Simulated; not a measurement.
# Rh_Al in MgAl₂C₂: formation energy and charge states

Rh on an Al site (Rh_Al) in MgAl₂C₂ (P3̄m1), in a supercell of 90 atoms. The energies are PBEsol results of an electronic-structure code. Formation energies are given with chemical potentials of the pure elements. For Al that is the Al-rich limit. Other conditions shift all charge states alike, by an amount that depends on the compounds of Rh too. Each straight piece belongs to one charge state, whose charge is the slope; dots mark the transition levels.

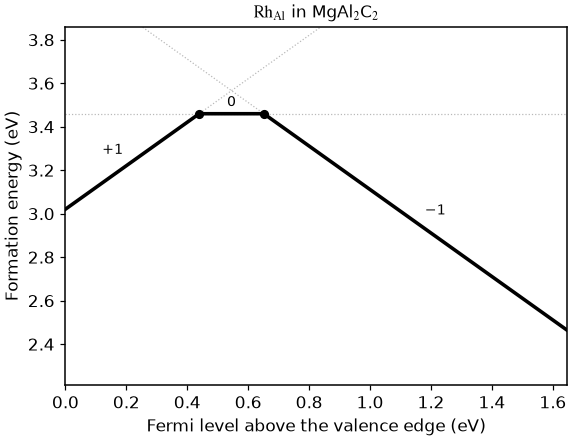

As the Fermi level rises through the gap, the lowest state goes +1 → 0 → −1. The transition levels are ε(+1/0) = 0.44 eV and ε(0/−1) = 0.65 eV, counted from the valence edge.

```
charge state  formation energy at the valence edge (eV)  at the conduction edge (eV)
          +1                                       3.02                         4.67
           0                                       3.46                         3.46
          −1                                       4.11                         2.46
```

Charge states from +1 to −1 were run. The corrections for finite cell size reach 0.29 eV. The gap of 1.65 eV is that of PBEsol, which is as a rule too small; with a hybrid functional levels can move by several tenths of an eV too. The chemical potential of Rh is that of the pure element; where a compound with the host's elements holds it more firmly, the true limit is lower, which raises all these energies alike and leaves the levels alone. The host's structure is taken as given; whether MgAl₂C₂ has it at room conditions isn't tested.

Unless a measurement is named, the values are calculated.

Measured cost of this study's runs, whether or not they are used above, all on 4 threads of Arm Neoverse V2, shared host:

| run | level | formula | atoms | charge | k-mesh | cutoff | runs | wall time |
| --- | --- | --- | --- | --- | --- | --- | --- | --- |
| relaxation of atoms | PBEsol, spin-polarised | Mg18Al35RhC36 | 90 | -1 | 1×1×1 | 420 eV | 2 | 2.8 to 5.3 min each |
| relaxation of atoms | PBEsol | Mg18Al35RhC36 | 90 | 0 | 1×1×1 | 420 eV | 1 | 90 s |
| relaxation of atoms | PBEsol, spin-polarised | Mg18Al35RhC36 | 90 | 0 | 1×1×1 | 420 eV | 2 | 3.8 to 4.8 min each |
| relaxation of atoms | PBEsol, spin-polarised | Mg18Al35RhC36 | 90 | +1 | 1×1×1 | 420 eV | 3 | 2.7 to 4.4 min each |
| relaxation of atoms and bands | PBEsol | MgAl2C2 | 5 | 0 | 3×3×2 | 420 eV | 1 | 5.7 s |
| SCF and fields at the nuclei, from a saved state | PBEsol, spin-polarised | Mg18Al35RhC36 | 90 | -1 | 2×2×2 | 420 eV | 2 | 4.3 to 5.4 min each |
| SCF, from a saved state | PBEsol | Mg18Al35RhC36 | 90 | 0 | 2×2×2 | 420 eV | 6 | 78 s to 1.9 min each |
| SCF and fields at the nuclei, from a saved state | PBEsol, spin-polarised | Mg18Al35RhC36 | 90 | 0 | 2×2×2 | 420 eV | 2 | 4.5 to 4.7 min each |
| SCF and fields at the nuclei, from a saved state | PBEsol, spin-polarised | Mg18Al35RhC36 | 90 | +1 | 2×2×2 | 420 eV | 3 | 4 to 4.8 min each |
| SCF and bands | PBEsol | MgAl2C2 | 5 | 0 | 6×6×4 | 420 eV | 1 | 6.5 s |
| place-levels (post-processing) | PBEsol | Mg18Al35RhC36 | 90 | 0 | – | – | 1 | 1 s |

Each time is that of one step. Some steps read the files of earlier runs, which need not all be listed here.
